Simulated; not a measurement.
**Run report: C2H5AlO2S, molecular dynamics**

System: C2H5AlO2S, SMILES [OH][Al]1[CH2]SC[O]1.
Method: RKS revPBE/def2-SVP.

The geometry comes from this level: PBE0-D4/def2-TZVP. Figures and captions count atoms from 1; the log counts them from 0 in places.

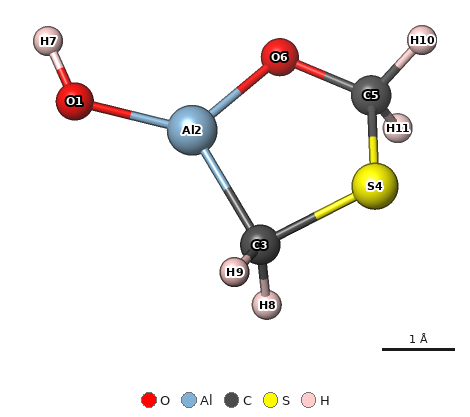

**Figure 1.** The input geometry (ball-and-stick view, seen at a tilt; atoms are numbered from 1 in the order of the input). Sticks mark near contacts. Bond lengths as drawn: Al–C 1.94 Å, Al–O 1.68 to 1.71 Å, C–H 1.09 to 1.10 Å, C–O 1.39 Å, C–S 1.82 to 1.85 Å and H–O 0.96 Å.

### Input
```yaml
crystal:
  periodic: [false, false, false]
  atoms:
    - {symbol: O, position_ang: [0.303763, -2.711676, -0.114581]}
    - {symbol: Al, position_ang: [0.079211, -1.044667, -0.060586]}
    - {symbol: C, position_ang: [0.365006, 0.321928, -1.408527]}
    - {symbol: S, position_ang: [0.703505, 1.681719, -0.251060]}
    - {symbol: C, position_ang: [-0.437296, 1.191076, 1.113870]}
    - {symbol: O, position_ang: [-0.478456, -0.184751, 1.313981]}
    - {symbol: H, position_ang: [0.190136, -3.306295, 0.624387]}
    - {symbol: H, position_ang: [-0.450198, 0.555154, -2.096483]}
    - {symbol: H, position_ang: [1.274431, 0.158081, -1.987973]}
    - {symbol: H, position_ang: [-0.046052, 1.707197, 1.995375]}
    - {symbol: H, position_ang: [-1.438652, 1.575435, 0.891996]}
basis:
  gaussian: {orbitals: def2-SVP}
hamiltonian: {xc: {name: revPBE}}
md: {timestep: 0.5 fs, n_steps: 30, ensemble: nvt_nose_hoover, temperature: 700, initial_velocities: maxwell_boltzmann, seed: 961}
```

Launched with:
```bash
dft run in.yaml --threads 4 --pin off --events-out ev --progress --plain --max-ram 10444MiB
```

### Output
```
Functional definition: revPBE
  name "revPBE"
  cite "Zhang & Yang, Phys. Rev. Lett. 80, 890 (1998) doi:10.1103/PhysRevLett.80.890"
  cite "Perdew, Burke & Ernzerhof, Phys. Rev. Lett. 77, 3865 (1996) doi:10.1103/PhysRevLett.77.3865"
  parameter kappa = 1.245
  parameter beta = 0.06672455060314922
  exchange = pbe_x(kappa = kappa, mu = beta*pi^2/3)
  correlation = pbe_c(beta = beta)
1290 factors; their error is unknown
mean field evaluation 1: about -23651.8139 eV, gradient 9.1e1 eV
mean field evaluation 2: about -23597.0564 eV, gradient 1.8e2 eV
mean field evaluation 4: about -23668.1558 eV, gradient 1.5e1 eV
mean field evaluation 8: about -23668.7027 eV, gradient 1.7e-1 eV
mean field evaluation 16: about -23668.6362 eV, gradient 9.0e-4 eV
mean field -23668.63616199 eV, -869.8063357752 hartree, gradient 3.0e-5 eV, S^2 0.000000; 0 other end points of the search recorded, 0 dependent functions left out
the calculation of the forces begins
reference -23668.63621083 eV, -869.8063375700 hartree; 31, 31 occupied and 86, 86 virtual orbitals, 1290 factors
md step     0: t =     0.00 fs  T =   700.0 K  F+E_penalty+E_count = -23668.63616199 eV  E_kin = 0.814338 eV  conserved = -23667.82182399 eV  (30 SCF iters)
these checks for a lower state are left out or cut short: starts, cluster_reference, orbital_swaps, neighbouring_geometries, increment
1290 factors; their error is unknown
mean field -23668.63430718 eV, -869.8062676123 hartree, gradient 2.1e-5 eV, S^2 0.000000; 0 other end points of the search recorded, 0 dependent functions left out
the calculation of the forces begins
reference -23668.63435604 eV, -869.8062694079 hartree; 31, 31 occupied and 86, 86 virtual orbitals, 1290 factors
md step     1: t =     0.50 fs  T =   698.3 K  F+E_penalty+E_count = -23668.63430718 eV  E_kin = 0.812414 eV  conserved = -23667.82189335 eV  (30 SCF iters)
[... from here on the SCF iterations and repeated set-up lines of each step are left out, up to the last step ...]
md step     2: t =     1.00 fs  T =   678.6 K  F+E_penalty+E_count = -23668.61109697 eV  E_kin = 0.789401 eV  conserved = -23667.82169667 eV  (30 SCF iters)
md step     3: t =     1.50 fs  T =   643.0 K  F+E_penalty+E_count = -23668.56938249 eV  E_kin = 0.748057 eV  conserved = -23667.82132763 eV  (30 SCF iters)
md step     4: t =     2.00 fs  T =   596.5 K  F+E_penalty+E_count = -23668.51484346 eV  E_kin = 0.693950 eV  conserved = -23667.82089971 eV  (30 SCF iters)
md step     5: t =     2.50 fs  T =   544.8 K  F+E_penalty+E_count = -23668.45423362 eV  E_kin = 0.633747 eV  conserved = -23667.82050133 eV  (31 SCF iters)
md step     6: t =     3.00 fs  T =   493.2 K  F+E_penalty+E_count = -23668.39394594 eV  E_kin = 0.573795 eV  conserved = -23667.82018052 eV  (31 SCF iters)
md step     7: t =     3.50 fs  T =   446.4 K  F+E_penalty+E_count = -23668.33916984 eV  E_kin = 0.519264 eV  conserved = -23667.81995708 eV  (31 SCF iters)
md step     8: t =     4.00 fs  T =   407.2 K  F+E_penalty+E_count = -23668.29349605 eV  E_kin = 0.473732 eV  conserved = -23667.81984383 eV  (31 SCF iters)
md step     9: t =     4.50 fs  T =   377.3 K  F+E_penalty+E_count = -23668.25867901 eV  E_kin = 0.438938 eV  conserved = -23667.81985634 eV  (31 SCF iters)
md step    10: t =     5.00 fs  T =   356.4 K  F+E_penalty+E_count = -23668.23442400 eV  E_kin = 0.414579 eV  conserved = -23667.82000341 eV  (31 SCF iters)
md step    11: t =     5.50 fs  T =   342.4 K  F+E_penalty+E_count = -23668.21832980 eV  E_kin = 0.398272 eV  conserved = -23667.82026706 eV  (31 SCF iters)
md step    12: t =     6.00 fs  T =   331.8 K  F+E_penalty+E_count = -23668.20627039 eV  E_kin = 0.385954 eV  conserved = -23667.82058484 eV  (31 SCF iters)
md step    13: t =     6.50 fs  T =   320.6 K  F+E_penalty+E_count = -23668.19345533 eV  E_kin = 0.372944 eV  conserved = -23667.82084720 eV  (31 SCF iters)
md step    14: t =     7.00 fs  T =   305.7 K  F+E_penalty+E_count = -23668.17616529 eV  E_kin = 0.355654 eV  conserved = -23667.82092249 eV  (31 SCF iters)
md step    15: t =     7.50 fs  T =   286.7 K  F+E_penalty+E_count = -23668.15373494 eV  E_kin = 0.333510 eV  conserved = -23667.82071653 eV  (31 SCF iters)
md step    16: t =     8.00 fs  T =   266.6 K  F+E_penalty+E_count = -23668.12985406 eV  E_kin = 0.310177 eV  conserved = -23667.82025317 eV  (31 SCF iters)
md step    17: t =     8.50 fs  T =   251.8 K  F+E_penalty+E_count = -23668.11202205 eV  E_kin = 0.292967 eV  conserved = -23667.81971911 eV  (31 SCF iters)
md step    18: t =     9.00 fs  T =   249.3 K  F+E_penalty+E_count = -23668.10860262 eV  E_kin = 0.289963 eV  conserved = -23667.81939831 eV  (31 SCF iters)
md step    19: t =     9.50 fs  T =   263.0 K  F+E_penalty+E_count = -23668.12455051 eV  E_kin = 0.305921 eV  conserved = -23667.81949527 eV  (30 SCF iters)
md step    20: t =    10.00 fs  T =   291.8 K  F+E_penalty+E_count = -23668.15839752 eV  E_kin = 0.339407 eV  conserved = -23667.81998255 eV  (31 SCF iters)
md step    21: t =    10.50 fs  T =   329.4 K  F+E_penalty+E_count = -23668.20266046 eV  E_kin = 0.383182 eV  conserved = -23667.82062179 eV  (31 SCF iters)
md step    22: t =    11.00 fs  T =   367.5 K  F+E_penalty+E_count = -23668.24737301 eV  E_kin = 0.427563 eV  conserved = -23667.82113376 eV  (31 SCF iters)
md step    23: t =    11.50 fs  T =   399.3 K  F+E_penalty+E_count = -23668.28430622 eV  E_kin = 0.464482 eV  conserved = -23667.82135709 eV  (31 SCF iters)
md step    24: t =    12.00 fs  T =   421.2 K  F+E_penalty+E_count = -23668.30951291 eV  E_kin = 0.489985 eV  conserved = -23667.82129582 eV  (31 SCF iters)
md step    25: t =    12.50 fs  T =   433.6 K  F+E_penalty+E_count = -23668.32341537 eV  E_kin = 0.504371 eV  conserved = -23667.82106586 eV  (31 SCF iters)
md step    26: t =    13.00 fs  T =   438.9 K  F+E_penalty+E_count = -23668.32914572 eV  E_kin = 0.510629 eV  conserved = -23667.82080840 eV  (31 SCF iters)
md step    27: t =    13.50 fs  T =   440.5 K  F+E_penalty+E_count = -23668.33044258 eV  E_kin = 0.512400 eV  conserved = -23667.82061497 eV  (31 SCF iters)
md step    28: t =    14.00 fs  T =   440.6 K  F+E_penalty+E_count = -23668.33022460 eV  E_kin = 0.512587 eV  conserved = -23667.82050223 eV  (31 SCF iters)
md step    29: t =    14.50 fs  T =   441.0 K  F+E_penalty+E_count = -23668.33026226 eV  E_kin = 0.512993 eV  conserved = -23667.82043468 eV  (31 SCF iters)
these checks for a lower state are left out or cut short: starts, cluster_reference, orbital_swaps, neighbouring_geometries, increment
1290 factors; their error is unknown
mean field -23668.33163758 eV, -869.7951447098 hartree, gradient 2.3e-5 eV, S^2 0.000000; 0 other end points of the search recorded, 0 dependent functions left out
the calculation of the forces begins
reference -23668.33168687 eV, -869.7951465209 hartree; 31, 31 occupied and 86, 86 virtual orbitals, 1290 factors
1290 factors; their error is unknown
mean field evaluation 256: about -23667.5853 eV, gradient 1.8e1 eV
mean field -23668.33163758 eV, -869.7951447098 hartree, gradient 2.3e-5 eV, S^2 0.000000; 1 other end points of the search recorded, 0 dependent functions left out
the calculation of the forces begins
reference -23668.33168687 eV, -869.7951465209 hartree; 31, 31 occupied and 86, 86 virtual orbitals, 1290 factors
md step    30: t =    15.00 fs  T =   442.5 K  F+E_penalty+E_count = -23668.33163758 eV  E_kin = 0.514743 eV  conserved = -23667.82037234 eV  (31 SCF iters)
```

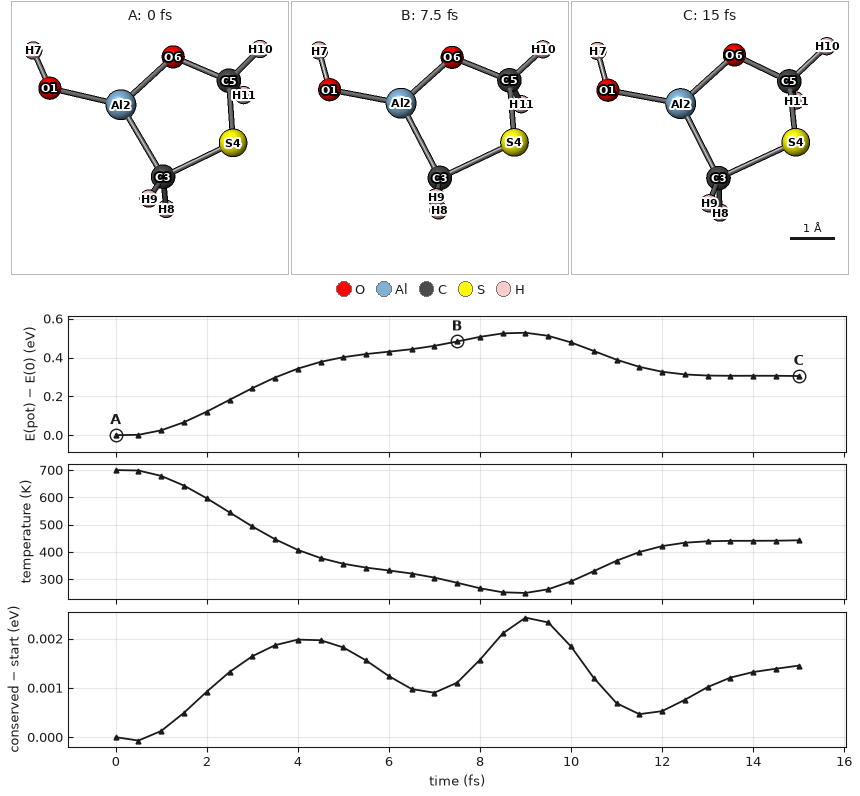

**Figure 2.** Frames of the molecular dynamics (ball-and-stick, seen at a tilt) above the curves, on which the letters mark them. The trajectory kept here has 31 frames over 15 fs. The temperature starts at 700 K, ranges from 249 to 700 K and averages 360 K over the second half. The potential energy ends 0.305 eV above its first value. The conserved quantity stays within 0.0025 eV. After an unweighted best fit of the last frame on the first, the root-mean-square displacement is 0.14 Å, and H10 has moved furthest (0.25 Å).

```
Total energy: -23668.33168687 eV, -869.7951465209 hartree
Atom 0 at     0.289801    -2.744548    -0.170376 Å, force    -0.185734    -0.457756     0.422978 eV/Å
Atom 1 at     0.066497    -1.061066    -0.038844 Å, force     0.512952     0.221879    -0.806608 eV/Å
Atom 2 at     0.348387     0.223091    -1.470771 Å, force     1.229022     1.158789     0.127261 eV/Å
Atom 3 at     0.727799     1.736075    -0.225004 Å, force    -0.553917    -0.691394    -0.708440 eV/Å
Atom 4 at    -0.503159     1.202405     1.095859 Å, force    -1.105638     0.873594     0.924915 eV/Å
Atom 5 at    -0.392915    -0.165865     1.359340 Å, force    -0.316536    -0.101423     0.692657 eV/Å
Atom 6 at     0.021784    -3.215236     0.639400 Å, force     0.114582    -0.330916    -0.082112 eV/Å
Atom 7 at    -0.436424     0.435152    -2.219000 Å, force    -0.414181     0.345653     0.159399 eV/Å
Atom 8 at     1.297117     0.188088    -2.093600 Å, force    -0.486801    -0.258490     0.657222 eV/Å
Atom 9 at    -0.361785     1.829604     2.094715 Å, force     0.108110    -0.792027    -1.742051 eV/Å
Atom 10 at    -1.576652     1.426772     0.717002 Å, force     1.098140     0.032091     0.354781 eV/Å
Dipole moment:    -0.266814    -0.230278     0.056533 e Å
```

### Trajectory as extended XYZ (Å, eV, eV/Å), 9 of the 31 frames kept, from step=0 to step=30
```
11
Properties=species:S:1:pos:R:3:forces:R:3 step=0 time_fs=0.0 energy=-23668.63616 temperature=700.0
O     0.3038   -2.7117   -0.1146    0.1914  -0.4137  -0.5567
Al    0.0792   -1.0447   -0.0606    0.1437   0.0414  -0.4834
C     0.3650    0.3219   -1.4085   -0.1117  -0.1929   0.1240
S     0.7035    1.6817   -0.2511    0.6184   0.7744  -0.1178
C    -0.4373    1.1911    1.1139   -0.0181  -0.2720   0.0677
O    -0.4785   -0.1848    1.3140   -0.3567  -0.1012   0.8151
H     0.1901   -3.3063    0.6244   -0.0699  -0.5097   0.5490
H    -0.4502    0.5552   -2.0965   -0.4777   0.1056  -0.4600
H     1.2744    0.1581   -1.9880    0.4893  -0.1018  -0.3402
H    -0.0461    1.7072    1.9954    0.2008   0.3760   0.4958
H    -1.4387    1.5754    0.8920   -0.6093   0.2939  -0.0935
11
Properties=species:S:1:pos:R:3:forces:R:3 step=4 time_fs=2.0 energy=-23668.51484 temperature=596.5
O     0.3021   -2.7057   -0.1253    0.0396  -1.3479   0.3617
Al    0.0733   -1.0467   -0.0479    0.5675   0.0344  -1.3735
C     0.3570    0.3034   -1.4237    1.0833  -0.0630   0.8773
S     0.7064    1.6887   -0.2460    0.3997   0.4423  -0.2620
C    -0.4464    1.1896    1.1138    0.0073   0.9169   0.9007
O    -0.4581   -0.1931    1.3024   -0.8292   0.7911   1.6248
H     0.1547   -3.2755    0.6541    0.0840   0.0615  -0.2915
H    -0.4641    0.4945   -2.0908   -0.7991   0.3839  -0.9166
H     1.3244    0.2178   -1.9536   -0.1697  -0.2591  -0.3187
H    -0.0630    1.7616    2.0542   -0.5660  -0.6738  -1.1006
H    -1.4492    1.5999    0.7971    0.1825  -0.2861   0.4985
11
Properties=species:S:1:pos:R:3:forces:R:3 step=8 time_fs=4.0 energy=-23668.29350 temperature=407.2
O     0.3006   -2.7030   -0.1352   -0.0973  -1.7974   0.8935
Al    0.0682   -1.0486   -0.0371    0.9166  -0.0641  -2.1477
C     0.3522    0.2847   -1.4364    1.0834   0.3819   0.4563
S     0.7097    1.6962   -0.2412    0.2110   0.1724  -0.3624
C    -0.4556    1.1909    1.1163   -0.2194   1.2756   0.6205
O    -0.4397   -0.1995    1.2948   -1.2131   1.5292   2.3372
H     0.1223   -3.2437    0.6741    0.2087   0.2658  -0.7512
H    -0.5043    0.4475   -2.1166    0.1140   0.3336  -0.3150
H     1.3676    0.2675   -1.9313   -0.9176  -0.4246  -0.2285
H    -0.0995    1.7924    2.0748   -0.6927  -1.0036  -1.4564
H    -1.4541    1.6141    0.7208    0.6065  -0.6689   0.9536
11
Properties=species:S:1:pos:R:3:forces:R:3 step=11 time_fs=5.5 energy=-23668.21833 temperature=342.4
O     0.2993   -2.7036   -0.1414   -0.0617  -1.5398   0.5903
Al    0.0652   -1.0502   -0.0310    1.0926  -0.1381  -2.5619
C     0.3508    0.2714   -1.4448    0.5368   0.7099   0.1373
S     0.7125    1.7020   -0.2379    0.0917   0.0191  -0.4292
C    -0.4629    1.1944    1.1195   -0.2453   0.8571  -0.1117
O    -0.4277   -0.2020    1.2926   -1.3930   1.8583   2.7004
H     0.1029   -3.2140    0.6718    0.1500  -0.0788  -0.3849
H    -0.5339    0.4208   -2.1454    0.8663   0.2745   0.2612
H     1.3791    0.2945   -1.9207   -1.0367  -0.5391  -0.2963
H    -0.1439    1.7914    2.0551   -0.4358  -0.7324  -0.9121
H    -1.4438    1.6089    0.6863    0.4350  -0.6909   1.0068
11
Properties=species:S:1:pos:R:3:forces:R:3 step=15 time_fs=7.5 energy=-23668.15373 temperature=286.7
O     0.2975   -2.7076   -0.1485    0.0989  -0.9222  -0.1866
Al    0.0625   -1.0524   -0.0261    1.1901  -0.1476  -2.7835
C     0.3503    0.2557   -1.4556   -0.2476   0.9405   0.3021
S     0.7161    1.7097   -0.2340   -0.0576  -0.1243  -0.4975
C    -0.4732    1.2010    1.1231   -0.0081  -0.6654  -1.7209
O    -0.4147   -0.2015    1.2954   -1.4546   1.9452   2.8532
H     0.0812   -3.1794    0.6592   -0.0509  -0.7084   0.4740
H    -0.5441    0.3945   -2.1744    1.1695   0.2881   0.5888
H     1.3618    0.3123   -1.9173   -0.4897  -0.6061  -0.5527
H    -0.2152    1.7695    2.0044    0.2652   0.3822   0.9092
H    -1.4185    1.5801    0.6726   -0.4150  -0.3820   0.6141
11
Properties=species:S:1:pos:R:3:forces:R:3 step=19 time_fs=9.5 energy=-23668.12455 temperature=263.0
O     0.2959   -2.7140   -0.1559    0.0102  -0.9237   0.0482
Al    0.0616   -1.0548   -0.0250    1.1361  -0.0382  -2.5878
C     0.3491    0.2429   -1.4653   -0.4926   0.9456   1.0515
S     0.7198    1.7173   -0.2306   -0.2211  -0.2456  -0.5420
C    -0.4835    1.2057    1.1213    0.6821  -1.7343  -2.2897
O    -0.4052   -0.1963    1.3051   -1.3153   1.6567   2.5991
H     0.0584   -3.1694    0.6611    0.0034  -0.6262   0.2835
H    -0.5123    0.3796   -2.1829    0.5444   0.4060   0.2873
H     1.3269    0.3073   -1.9351    0.3929  -0.5717  -0.7846
H    -0.2773    1.7612    1.9866    0.6432   1.0877   1.9370
H    -1.4096    1.5371    0.6815   -1.3833   0.0438  -0.0023
11
Properties=species:S:1:pos:R:3:forces:R:3 step=22 time_fs=11.0 energy=-23668.24737 temperature=367.5
O     0.2947   -2.7202   -0.1614   -0.2169  -1.2016   0.7446
Al    0.0619   -1.0566   -0.0267    1.0165   0.0757  -2.2196
C     0.3473    0.2354   -1.4705    0.1833   0.8877   1.6345
S     0.7223    1.7228   -0.2286   -0.3461  -0.3587  -0.5821
C    -0.4899    1.2058    1.1154    0.8665  -0.9921  -1.0295
O    -0.4002   -0.1898    1.3165   -1.0973   1.2514   2.1866
H     0.0413   -3.1777    0.6699    0.2102  -0.2219  -0.4051
H    -0.4737    0.3784   -2.1815   -0.3662   0.5458  -0.2699
H     1.3081    0.2890   -1.9673    0.6125  -0.5320  -0.6630
H    -0.3091    1.7796    2.0177    0.4156   0.4126   0.7056
H    -1.4346    1.5046    0.6900   -1.2780   0.1331  -0.1022
11
Properties=species:S:1:pos:R:3:forces:R:3 step=26 time_fs=13.0 energy=-23668.32915 temperature=438.9
O     0.2927   -2.7310   -0.1671   -0.3633  -1.1670   1.0926
Al    0.0637   -1.0590   -0.0317    0.7875   0.1921  -1.5560
C     0.3458    0.2278   -1.4729    1.3874   0.8965   1.5123
S     0.7253    1.7298   -0.2264   -0.4804  -0.5318  -0.6451
C    -0.4964    1.2036    1.1050   -0.0962   0.3965   0.4797
O    -0.3957   -0.1785    1.3361   -0.7144   0.5939   1.4669
H     0.0258   -3.1958    0.6674    0.3266   0.0122  -0.7505
H    -0.4366    0.3953   -2.1901   -1.0850   0.6299  -0.6367
H     1.3010    0.2470   -2.0301    0.0851  -0.4511  -0.0161
H    -0.3383    1.8146    2.0766    0.1319  -0.5899  -1.1743
H    -1.5055    1.4651    0.6995    0.0209   0.0185   0.2272
11
Properties=species:S:1:pos:R:3:forces:R:3 step=30 time_fs=15.0 energy=-23668.33164 temperature=442.5
O     0.2898   -2.7445   -0.1704   -0.1857  -0.4578   0.4230
Al    0.0665   -1.0611   -0.0388    0.5130   0.2219  -0.8066
C     0.3484    0.2231   -1.4708    1.2290   1.1588   0.1273
S     0.7278    1.7361   -0.2250   -0.5539  -0.6914  -0.7084
C    -0.5032    1.2024    1.0959   -1.1056   0.8736   0.9249
O    -0.3929   -0.1659    1.3593   -0.3165  -0.1014   0.6927
H     0.0218   -3.2152    0.6394    0.1146  -0.3309  -0.0821
H    -0.4364    0.4352   -2.2190   -0.4142   0.3457   0.1594
H     1.2971    0.1881   -2.0936   -0.4868  -0.2585   0.6572
H    -0.3618    1.8296    2.0947    0.1081  -0.7920  -1.7421
H    -1.5767    1.4268    0.7170    1.0981   0.0321   0.3548
```

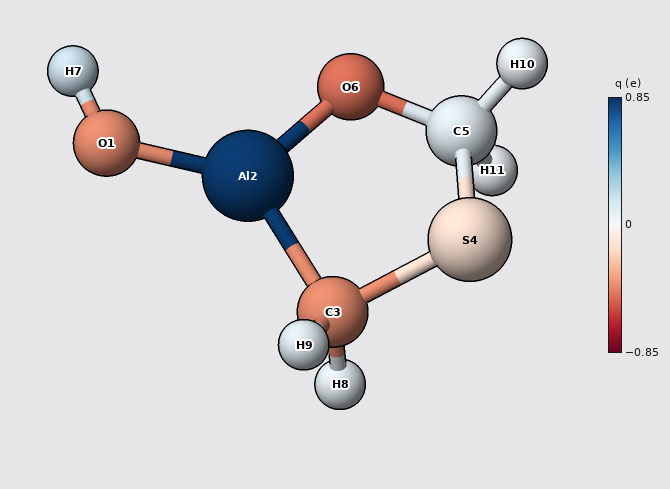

**Figure 3.** Mulliken charges, as the colour of each atom (ball-and-stick view, seen at a tilt; atoms are numbered from 1 in the order of the input). By element: O −0.46 to −0.40, Al +0.81, C −0.39 to +0.09, S −0.13 and H +0.06 to +0.18 e.

### Summary

```csv
quantity,value
outcome,finished
mean temperature over the second half,360 K
trajectory,"30 steps, 15 fs"
ensemble,nvt_nose_hoover
temperature in the input,700 K
time step,0.5 fs
potential energy (last step),−23668.3317 eV
SCF solution under orbital rotations (last step),stable
largest force (length of the vector) (last step),1.917 eV/Å
dipole moment (last step),1.71 D
hardware,"4 threads of Arm Neoverse V1, 23 GiB of memory available, shared host"
wall time,42 s (CPU time 2.6 min)
peak memory,0.55 GiB
```

### Remarks

So short a trajectory is not equilibrated. The mean temperature stays far from the 700 K of the thermostat over the second half: the run isn't equilibrated.
